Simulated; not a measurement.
## Charge state −1 of V_O (site 1) in Li5SbO5 (C2/m)

How does the lattice of Li5SbO5 (C2/m) respond to V_O (site 1) at charge −1, and which states lie at the filling edge? The model is a cell of 88 host atoms with 1 O taken out.

Program: an electronic-structure code. Level of theory: plane-wave PAW DFT, PBEsol and r2SCAN; relaxation and single points of a defect supercell at fixed charge in a uniform background. Results are calculated unless marked as measured.

### Step 1. Starting point

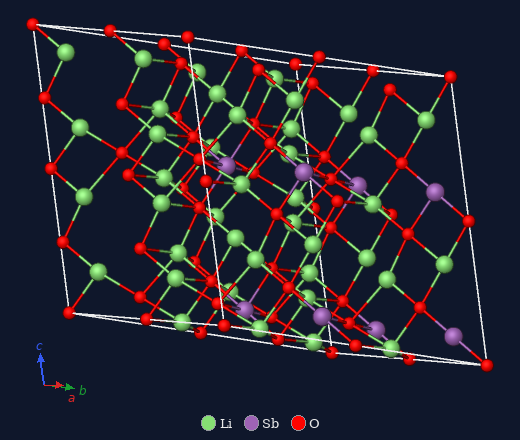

The starting structure, seen slightly off an axis (lithium green, antimony purple, oxygen red). Bonds to atoms that aren't drawn are left out. Some periodic images of atoms are drawn too.

The cell holds 87 atoms: 40 Li, 8 Sb and 39 O. Cell: a = 10.478 Å, b = 10.478 Å, c = 11.601 Å, α = 107.4°, β = 107.4°, γ = 45.2°. It derives from Li5SbO5 (space group C2/m). Nearest the centre at fractional (0.573, 0.573, 0.413): Li67 at 1.94 Å, Li68 at 1.95 Å, Sb82 at 1.98 Å, Li80 at 2.00 Å, Li25 at 2.05 Å, Li47 at 2.05 Å, O9 at 2.77 Å, O86 at 2.82 Å. The cell carries charge −1.

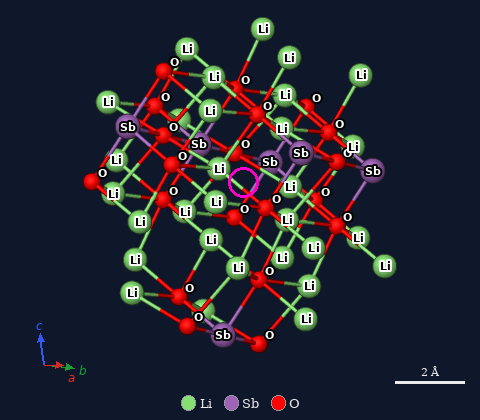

The atoms within 5 Å of the centre. A ring marks the centre wherever it is empty.

Screening for the image-charge correction: ε∞ = (3.28, 3.42, 3.24), ε0 = principal values (10.17, 11.71, 14.19), from a response run on this crystal (DFPT, PBEsol) at that run's own cell.

The cell's shortest repeat is 8.1 Å.

The total moment is held at 1 μB.

### Step 2. Geometry, PBEsol

Random displacements of about 0.05 Å break the site symmetry at the start, so that the relaxation can reach a distorted minimum if there is one. Forces are taken at one point at (¼, ¼, ¼). The cell holds 1 electron more than the neutral one, with a uniform background that keeps it neutral on the whole. The electron count is odd, so at least one spin is unpaired; this run locks the moment at 1 μB.

The input, qm1_M1.relax/input.yaml:

```yaml
crystal:
  lattice:
    - [9.67252098, -4.02857631, -0.00426999]
    - [9.67252098, 4.02857631, -0.00426999]
    - [-3.76185093, 0.0, 10.97365032]
  atoms:
    - { symbol: Li, position: [0.14416166, 0.14416166, 0.32854629] }
    - { symbol: Li, position: [0.0, 0.0, 0.25] }
    - { symbol: Li, position: [0.34427385, 0.34427385, 0.43001391] }
    - { symbol: Li, position: [0.15572615, 0.15572615, 0.06998609] }
    - { symbol: Li, position: [0.35583834, 0.35583834, 0.17145371] }
    - { symbol: Sb, position: [0.0, 0.0, 0.0] }
    - { symbol: O, position: [0.07251339, 0.07251339, 0.41288109] }
    - { symbol: O, position: [0.25, 0.25, 0.0] }
    - { symbol: O, position: [0.42104472, 0.42104472, 0.34073076] }
    - { symbol: O, position: [0.07895528, 0.07895528, 0.15926924] }
    - { symbol: O, position: [0.42748661, 0.42748661, 0.08711891] }
    - { symbol: Li, position: [0.14416166, 0.14416166, 0.82854629] }
    - { symbol: Li, position: [0.0, 0.0, 0.75] }
    - { symbol: Li, position: [0.34427385, 0.34427385, 0.93001391] }
    - { symbol: Li, position: [0.15572615, 0.15572615, 0.56998609] }
    - { symbol: Li, position: [0.35583834, 0.35583834, 0.67145371] }
    - { symbol: Sb, position: [0.0, 0.0, 0.5] }
    - { symbol: O, position: [0.07251339, 0.07251339, 0.91288109] }
    - { symbol: O, position: [0.25, 0.25, 0.5] }
    - { symbol: O, position: [0.42104472, 0.42104472, 0.84073076] }
    - { symbol: O, position: [0.07895528, 0.07895528, 0.65926924] }
    - { symbol: O, position: [0.42748661, 0.42748661, 0.58711891] }
    - { symbol: Li, position: [0.14416166, 0.64416166, 0.32854629] }
    - { symbol: Li, position: [0.0, 0.5, 0.25] }
    - { symbol: Li, position: [0.34427385, 0.84427385, 0.43001391] }
    - { symbol: Li, position: [0.15572615, 0.65572615, 0.06998609] }
    - { symbol: Li, position: [0.35583834, 0.85583834, 0.17145371] }
    - { symbol: Sb, position: [0.0, 0.5, 0.0] }
    - { symbol: O, position: [0.07251339, 0.57251339, 0.41288109] }
    - { symbol: O, position: [0.25, 0.75, 0.0] }
    - { symbol: O, position: [0.42104472, 0.92104472, 0.34073076] }
    - { symbol: O, position: [0.07895528, 0.57895528, 0.15926924] }
    - { symbol: O, position: [0.42748661, 0.92748661, 0.08711891] }
    - { symbol: Li, position: [0.14416166, 0.64416166, 0.82854629] }
    - { symbol: Li, position: [0.0, 0.5, 0.75] }
    - { symbol: Li, position: [0.34427385, 0.84427385, 0.93001391] }
    - { symbol: Li, position: [0.15572615, 0.65572615, 0.56998609] }
    - { symbol: Li, position: [0.35583834, 0.85583834, 0.67145371] }
    - { symbol: Sb, position: [0.0, 0.5, 0.5] }
    - { symbol: O, position: [0.07251339, 0.57251339, 0.91288109] }
    - { symbol: O, position: [0.25, 0.75, 0.5] }
    - { symbol: O, position: [0.42104472, 0.92104472, 0.84073076] }
    - { symbol: O, position: [0.07895528, 0.57895528, 0.65926924] }
    - { symbol: O, position: [0.42748661, 0.92748661, 0.58711891] }
    - { symbol: Li, position: [0.64416166, 0.14416166, 0.32854629] }
    - { symbol: Li, position: [0.5, 0.0, 0.25] }
    - { symbol: Li, position: [0.84427385, 0.34427385, 0.43001391] }
    - { symbol: Li, position: [0.65572615, 0.15572615, 0.06998609] }
    - { symbol: Li, position: [0.85583834, 0.35583834, 0.17145371] }
    - { symbol: Sb, position: [0.5, 0.0, 0.0] }
    - { symbol: O, position: [0.57251339, 0.07251339, 0.41288109] }
    - { symbol: O, position: [0.75, 0.25, 0.0] }
    - { symbol: O, position: [0.92104472, 0.42104472, 0.34073076] }
    - { symbol: O, position: [0.57895528, 0.07895528, 0.15926924] }
    - { symbol: O, position: [0.92748661, 0.42748661, 0.08711891] }
    - { symbol: Li, position: [0.64416166, 0.14416166, 0.82854629] }
    - { symbol: Li, position: [0.5, 0.0, 0.75] }
    - { symbol: Li, position: [0.84427385, 0.34427385, 0.93001391] }
    - { symbol: Li, position: [0.65572615, 0.15572615, 0.56998609] }
    - { symbol: Li, position: [0.85583834, 0.35583834, 0.67145371] }
    - { symbol: Sb, position: [0.5, 0.0, 0.5] }
    - { symbol: O, position: [0.57251339, 0.07251339, 0.91288109] }
    - { symbol: O, position: [0.75, 0.25, 0.5] }
    - { symbol: O, position: [0.92104472, 0.42104472, 0.84073076] }
    - { symbol: O, position: [0.57895528, 0.07895528, 0.65926924] }
    - { symbol: O, position: [0.92748661, 0.42748661, 0.58711891] }
    - { symbol: Li, position: [0.64416166, 0.64416166, 0.32854629] }
    - { symbol: Li, position: [0.5, 0.5, 0.25] }
    - { symbol: Li, position: [0.84427385, 0.84427385, 0.43001391] }
    - { symbol: Li, position: [0.65572615, 0.65572615, 0.06998609] }
    - { symbol: Li, position: [0.85583834, 0.85583834, 0.17145371] }
    - { symbol: Sb, position: [0.5, 0.5, 0.0] }
    - { symbol: O, position: [0.75, 0.75, 0.0] }
    - { symbol: O, position: [0.92104472, 0.92104472, 0.34073076] }
    - { symbol: O, position: [0.57895528, 0.57895528, 0.15926924] }
    - { symbol: O, position: [0.92748661, 0.92748661, 0.08711891] }
    - { symbol: Li, position: [0.64416166, 0.64416166, 0.82854629] }
    - { symbol: Li, position: [0.5, 0.5, 0.75] }
    - { symbol: Li, position: [0.84427385, 0.84427385, 0.93001391] }
    - { symbol: Li, position: [0.65572615, 0.65572615, 0.56998609] }
    - { symbol: Li, position: [0.85583834, 0.85583834, 0.67145371] }
    - { symbol: Sb, position: [0.5, 0.5, 0.5] }
    - { symbol: O, position: [0.57251339, 0.57251339, 0.91288109] }
    - { symbol: O, position: [0.75, 0.75, 0.5] }
    - { symbol: O, position: [0.92104472, 0.92104472, 0.84073076] }
    - { symbol: O, position: [0.57895528, 0.57895528, 0.65926924] }
    - { symbol: O, position: [0.92748661, 0.92748661, 0.58711891] }
  host:
    repeats: [2, 2, 2]
    atoms:
      - { symbol: Li, position: [0.28832333, 0.28832333, 0.65709259] }
      - { symbol: Li, position: [0.0, 0.0, 0.5] }
      # ... 9 more atoms of the perfect host
total_charge: -1
basis:
  ecutwfc: 420
  xc_grid: 2
hamiltonian:
  xc: pbesol
kpoints:
  mp_grid: { grid: [1, 1, 1], shift: [0.25, 0.25, 0.25] }
magnetization:
  spin_polarized: true
  initial_magnetization: 1
  spin_locking: { lock_magnetization: hard }
scf:
  occupations: { method: fixed }
  max_iter: 100
output:
  forces: true
  charged_corrections:
    epsilon: [3.28, 3.42, 3.24]
    static_epsilon: [[14.06, 0.0, 0.71], [0.0, 11.71, 0.0], [0.71, 0.0, 10.3]]
    defect_position: [0.572513, 0.572513, 0.412881]
relax:
  f_tol: 0.02
  max_steps: 80
  random_displacement: { amplitude: 0.05, seed: 628 }
checkpoint:
  write: "../qm1_M1.relax.run"
  compress: false
  write_wavefunctions: true
  write_every: 100000
```

Command:

```sh
dft run input.yaml --threads 4 --pin off --max-ram 7536MiB --backend cpu --events-out ev --progress --plain --runs-dir out
```

Numbers of over 12 decimals in the logs are rounded to 6 here.

Log:

```text
[... repeated set-up lines and file paths are left out, and long positions are rounded to six places ...]
Engine: dft, aarch64-unknown-linux-gnu
Pseudopotentials: kind: paw
Pseudopotential: Li, paw, valence charge 3, recommended cutoff 420 eV (normal), Li.paw
Pseudopotential: Sb, paw, valence charge 15, recommended cutoff 420 eV (normal), Sb.paw
Pseudopotential: O, paw, valence charge 6, recommended cutoff 420 eV (normal), O.paw
Functional definition: PBEsol
  exchange = pbesol_x
  correlation = pbesol_c
Crystal: 87 atoms, lattice volume = 855.080 Å³
Basis set: ecut = 420 eV, 16739 PW (Γ), exchange–correlation on 144×144×160 points (8 copies of the dense FFT grid, shifted against one another)
Bands: 325, of which v1, the nominal top of the filled ones, is band 238 counted from 1 (237 counted from 0)
Symmetry: 1 space group operations
k-points: 1
Non-local potential: Li, projectors of the file, l = 0: 3, l = 1: 2, l = 2: 1
Non-local potential: Sb, projectors of the file, l = 0: 2, l = 1: 2, l = 2: 2, l = 3: 2
Non-local potential: O, projectors of the file, l = 0: 2, l = 1: 2, l = 2: 1
PAW form: soft (Blöchl's): semilocal exchange-correlation on the pseudo side does not see the compensation charge
PAW frozen core: Sb, regenerated for the run's functional, and the local potential with it (the file was generated under x = pbe(κ = 0.804, μ = 0.219515), c = pbe(β = 0.066725))
PAW frozen core: O, regenerated for the run's functional, and the local potential with it (the file was generated under x = pbe(κ = 0.804, μ = 0.219515), c = pbe(β = 0.066725))
PAW one-centre angular grid: Li, 110 points (default); XC on 64 Gauss nodes
PAW one-centre angular grid: Sb, 590 points (default); XC on 64 Gauss nodes
PAW one-centre angular grid: O, 110 points (default); XC on 64 Gauss nodes
Initial density: superposition of atomic densities (chi_scale 0.1, normalization cell, long waves kept (reshape's long-wave potential 0.33 eV rms))
Starting moments: Σ|m| = 1 μB on 87 of 87 sites
Initial wavefunctions: pseudopotential atomic-orbital guess
Functional: x = pbesol(κ = 0.804, μ = 0.123457), c = pbesol(β = 0.046)
SCF iter   1: F=—  HF=-81327.680197 eV  |F-HF|=—  |Δ(HF+E_count)|=         —  Δρ=3.64e-2 (↑3.50e-2 ↓3.64e-2)  dr2=5.35e1  dr2_m=4.20e-2  M=1.000 μB ∫|m|=1.029 μB  β_m=0.30  ethr=3.10e-3  ⟨swp⟩=4.0  Hψ=2030  notcnv=0  defer=166
preconditioner: auto → Resta (q_TF=auto, 2.474 Å⁻¹)  ε∞=3.1  [insulator: Δε(μ)=0.291 eV  Ē_g=15.485 eV  n_scr=210 (ndim 8)  ℏωp=22.5 eV  f_vac=0.000  ε∞_Penn≈3.1]
spin=Collinear: Resta preconditioning applied to the charge; magnetization (m = ρ↑ − ρ↓) channel mixes plain (no charge-response kernel on spin).
SCF iter   2: F=—  HF=-81317.701240 eV  |F-HF|=—  |Δ(HF+E_count)|=    9.98e0  Δρ=2.44e-2 (↑2.29e-2 ↓2.44e-2)  dr2=2.02e1  dr2_m=1.90e-2  M=1.000 μB ∫|m|=1.029 μB  β_m=0.51  ethr=3.10e-3  ⟨swp⟩=2.0  Hψ=834  notcnv=0  defer=166
SCF iter   3: F=—  HF=-81312.338543 eV  |F-HF|=—  |Δ(HF+E_count)|=    5.36e0  Δρ=8.61e-3 (↑8.61e-3 ↓8.25e-3)  dr2=3.09e0  dr2_m=2.13e-2  M=1.000 μB ∫|m|=1.055 μB  β_m=0.54  ethr=3.10e-3  ⟨swp⟩=2.0  Hψ=859  notcnv=0  defer=167
SCF iter   4: F=—  HF=-81311.883911 eV  |F-HF|=—  |Δ(HF+E_count)|=   4.55e-1  Δρ=3.65e-3 (↑3.65e-3 ↓2.79e-3)  dr2=5.26e-1  dr2_m=7.21e-3  M=1.000 μB ∫|m|=1.070 μB  β_m=0.57  ethr=6.51e-4  ⟨swp⟩=3.0  Hψ=973  notcnv=0  defer=170
SCF iter   5: F=—  HF=-81311.859158 eV  |F-HF|=—  |Δ(HF+E_count)|=   2.48e-2  Δρ=1.81e-3 (↑1.81e-3 ↓1.50e-3)  dr2=1.40e-1  dr2_m=1.38e-3  M=1.000 μB ∫|m|=1.073 μB  β_m=0.68  ethr=1.11e-4  ⟨swp⟩=2.5  Hψ=682  notcnv=0  defer=171
SCF iter   6: F=—  HF=-81311.879965 eV  |F-HF|=—  |Δ(HF+E_count)|=   2.08e-2  Δρ=1.50e-3 (↑1.50e-3 ↓1.02e-3)  dr2=6.05e-2  dr2_m=1.30e-3  M=1.000 μB ∫|m|=1.070 μB  β_m=0.60  ethr=2.96e-5  ⟨swp⟩=2.5  Hψ=783  notcnv=0  defer=171
SCF iter   7: F=—  HF=-81311.878353 eV  |F-HF|=—  |Δ(HF+E_count)|=   1.61e-3  Δρ=3.09e-4 (↑3.09e-4 ↓2.91e-4)  dr2=4.07e-3  dr2_m=4.45e-5  M=1.000 μB ∫|m|=1.070 μB  β_m=0.70  ethr=1.27e-5  ⟨swp⟩=2.5  Hψ=784  notcnv=0  defer=171
SCF iter   8: F=—  HF=-81311.880410 eV  |F-HF|=—  |Δ(HF+E_count)|=   2.06e-3  Δρ=1.73e-4 (↑1.73e-4 ↓1.69e-4)  dr2=1.03e-3  dr2_m=3.50e-6  M=1.000 μB ∫|m|=1.070 μB  β_m=0.71  ethr=8.57e-7  ⟨swp⟩=2.0  Hψ=951  notcnv=0  defer=171
SCF iter   9: F=—  HF=-81311.881013 eV  |F-HF|=—  |Δ(HF+E_count)|=   6.03e-4  Δρ=7.58e-5 (↑7.58e-5 ↓7.33e-5)  dr2=1.84e-4  dr2_m=1.00e-6  M=1.000 μB ∫|m|=1.071 μB  β_m=0.68  ethr=2.17e-7  ⟨swp⟩=2.0  Hψ=799  notcnv=0  defer=171
SCF iter  10: F=—  HF=-81311.881049 eV  |F-HF|=—  |Δ(HF+E_count)|=   3.66e-5  Δρ=3.16e-5 (↑3.16e-5 ↓3.06e-5)  dr2=3.11e-5  dr2_m=1.09e-7  M=1.000 μB ∫|m|=1.071 μB  β_m=0.69  ethr=3.86e-8  ⟨swp⟩=2.0  Hψ=793  notcnv=0  defer=171
SCF iter  11: F=-81311.881062 eV  HF=-81311.881061 eV  |F-HF|=1.25e-6  |Δ(HF+E_count)|=   1.18e-5  Δρ=1.05e-5 (↑1.04e-5 ↓1.05e-5)  dr2=3.65e-6  dr2_m=1.26e-8  M=1.000 μB ∫|m|=1.071 μB  ethr=2.11e-9  ⟨swp⟩=3.5  Hψ=1449  notcnv=0
SCF 1 converged in 11 iterations: F = -81311.881062 eV  dr2 = 3.65e-6
  greatest PAW one-centre occupation: 1.000 electrons in one spin orbital (limit 2), on the Li atom at site 68 (counted from 0), in its partial waves of l = 0
[...]
relax step   6: F+E_penalty+E_count = -81314.14840344 eV  Δ(F+E_penalty+E_count) = -3.432e-2 eV  max|allowed force component| = 1.347e-1 eV/Å  Δτ_max = 0.1380 Å  (8 SCF iters, dr2 threshold 2.12e-6 eV, accepted)
relax step   7: F+E_penalty+E_count = -81314.15635240 eV  Δ(F+E_penalty+E_count) = -7.949e-3 eV  max|allowed force component| = 4.981e-2 eV/Å  Δτ_max = 0.0468 Å  (6 SCF iters, dr2 threshold 6.95e-6 eV, accepted)
relax step   8: F+E_penalty+E_count = -81314.15829915 eV  Δ(F+E_penalty+E_count) = -1.947e-3 eV  max|allowed force component| = 2.660e-2 eV/Å  Δτ_max = 0.0252 Å  (8 SCF iters, accepted)
relax step   9: F+E_penalty+E_count = -81314.15872075 eV  Δ(F+E_penalty+E_count) = -4.216e-4 eV  max|allowed force component| = 2.240e-2 eV/Å  Δτ_max = 0.0163 Å  (8 SCF iters, accepted)
[...]
relax step  10: F+E_penalty+E_count = -81314.15901959 eV  Δ(F+E_penalty+E_count) = -2.988e-4 eV  max|allowed force component| = 9.871e-3 eV/Å  Δτ_max = 0.0074 Å  (7 SCF iters, accepted)
NSCF: frozen V_eff on 1 k-points
the band table was solved once a step of the walk had ended and its energy, with any forces and stress, was formed, with the checks that follow a solve (2992 applications of the Hamiltonian). They found nothing against the state; [...]
SCF converged after 7 iterations
Stability checked in part: among states of this total moment the steps that led to this state did not find it unstable. No probe was made; neither looks for a lower state of another moment (fixed_total_moment; see scf.lower_state_search)
Magnetization: 1.0000 μB (238.0000 up, 237.0000 down)
Absolute magnetization: 1.0551 μB (∫|ρ↑−ρ↓|, with the PAW one-centre terms)
Spin contamination: 0.0002 ħ² per cell (⟨S²⟩ above its minimum at these occupations)
Per-site moments (μB) at R_I (Å): [(0.000745637, 0.801225), (0.00036013, 0.813980), (0.000395383, 0.827985), [... 84 left out ...]
Free energy (F): -81314.159020 eV
Harris-Foulkes:  -81314.159020 eV  (|F-HF|=1.50e-9)
Internal energy: -81314.159020 eV  (E = F + TS)
E sigma→0 (E₀):  -81314.159020 eV
Fermi energy:    8.353166 (↑ 8.353166, ↓ 6.054230) eV
--- Per-component energies (eV) ---
  E_band       = -5067.855589
  E_kinetic    = 9470.151395
  E_local      = -35706.668606  (includes V_loc(G=0)·N_el)
  E_nonlocal   = 3545.579158
  E_hartree    = 14296.681410
  E_xc         = -4418.864639
  E_vxc        = -5043.128664  (∫ρ·V_xc dr)
  E_paw        = -42793.781142  (= ΣΔE_a)
  E_vpaw       = -5927.250348  (= ΣTr[D̂ρ^β])
  E_aug_tail   = 0.095914  (compensation charges beyond the density's cutoff)
  E_ewald      = -25711.383595
  E_core_change = 4.031085  (= ΣΔE_core)
  E_smearing   = -0.000000  (= −TS)
  E_closure    = 0.000000  (closes the sum)
  E_deformation_potential = -16.365089  (in the stress; not in F)
  Σ components = -81314.159020   (vs F -81314.159020, Δ=0.00e0)
--- Forces (eV/Å), atoms counted from 1 ---
  atom   1  Li    -0.00108540    -0.00087302    -0.00119036
  atom   2  Li     0.00126520     0.00026453     0.00035494
  [... 6 atoms left out ...]
  atom   9  O     -0.00143779    -0.00065486     0.00027248
  [... 15 atoms left out ...]
  atom  25  Li     0.00167909     0.00051954    -0.00129203
  [... 15 atoms left out ...]
  atom  41  O     -0.00261467    -0.00726597     0.00018983
  [... 5 atoms left out ...]
  atom  47  Li    -0.00212717    -0.00016927    -0.00046218
  [... 15 atoms left out ...]
  atom  63  O     -0.00239655    -0.00361694    -0.00162198
  [... 3 atoms left out ...]
  atom  67  Li     0.00147486     0.00016615    -0.00065600
  atom  68  Li    -0.00071205    -0.00033397    -0.00010868
  [... 11 atoms left out ...]
  atom  80  Li    -0.00155551     0.00032261     0.00071869
  [... 1 atom left out ...]
  atom  82  Sb     0.00987056     0.00453133    -0.00048242
  [... 3 atoms left out ...]
  atom  86  O     -0.00099113     0.00127063     0.00342494
  [... 1 atom left out ...]
  max |Σ_I F_I| component: 4.95e-5 eV/Å
--- Charged-cell corrections in eV (Makov–Payne, q = -1.000 e, ε = [[14.060, 0.000, 0.710], [0.000, 11.710, 0.000], [0.710, 0.000, 10.300]]) ---
  F (periodic)     = -81314.159020  (uncorrected; the corrections below are reported, never added to it)
  E_corr1          = +0.174125  (monopole, q²α_M/2ε̄L, of the cell on which ε is isotropic)
  F Makov-Payne    = -81313.984894  (F + E_corr1; no measured alignment; for a localised charge, not one spread in a band: unchecked)
  no potential alignment in this run, which stands beside a crystal: run the host's input off dft write-host-input, and read the two finished runs by dft place-levels (neither reads a slab, a wire or a sheet, whose cell leaves a vacuum)
--- Band table (eV) ---
  k-point 0 ↑: bands = ["-37.8166", "-37.7837", "-37.5463", "-37.5217", [... 317 left out ...] "17.0333", "17.0508", "17.1874", "17.2892"]
  k-point 0 ↓: bands = ["-37.8146", "-37.7823", "-37.5451", "-37.5202", [... 317 left out ...] "17.0599", "17.0748", "17.2145", "17.3150"]
--- Relaxed structure (10 steps of the walk, 10 accepted, 0 SCFs on fresh bases) ---
  F+E_penalty+E_count = -81314.15901959 eV   max|allowed force component| = 9.871e-3 eV/Å
  atoms:
    - { symbol: Li, position: [0.148995, 0.143602, 0.330085] }
    - { symbol: Li, position: [0.008640, -0.007629, 0.251005] }
    [... 6 atoms left out ...]
    - { symbol: O, position: [0.406361, 0.428875, 0.330355] }
    [... 15 atoms left out ...]
    - { symbol: Li, position: [0.334241, 0.862309, 0.437332] }
    [... 15 atoms left out ...]
    - { symbol: O, position: [0.245275, 0.762129, 0.528446] }
    [... 5 atoms left out ...]
    - { symbol: Li, position: [0.868759, 0.321437, 0.433583] }
    [... 15 atoms left out ...]
    - { symbol: O, position: [0.752188, 0.243797, 0.472136] }
    [... 3 atoms left out ...]
    - { symbol: Li, position: [0.645736, 0.643772, 0.317533] }
    - { symbol: Li, position: [0.480280, 0.493742, 0.237114] }
    [... 11 atoms left out ...]
    - { symbol: Li, position: [0.667594, 0.664801, 0.595301] }
    [... 1 atom left out ...]
    - { symbol: Sb, position: [0.504255, 0.512410, 0.491712] }
    [... 3 atoms left out ...]
    - { symbol: O, position: [0.593900, 0.575022, 0.667614] }
    [... 1 atom left out ...]
```

The job ended after 3.8 min (4 threads of Arm Neoverse V2, shared host; peak memory 3.2 GiB; 15 min of CPU time).

[end of part 1 of 2]

[Logs are printed without paths, hosts, clocks, repeated set-up lines and the standing remarks that a program may print on its own settings, such as how far it seeks lower states.]

[Hosts, paths, dates, database ids (printed as entryN), source tags and the programs' standing remarks are cut or masked in the printed files.]

[A defect's name tells the site on which it was built; relaxed atoms can leave that site.]

[For some hosts the program warned that the k-mesh of the response run may be too coarse for force constants and the static dielectric constant; such warnings are not shown here.]
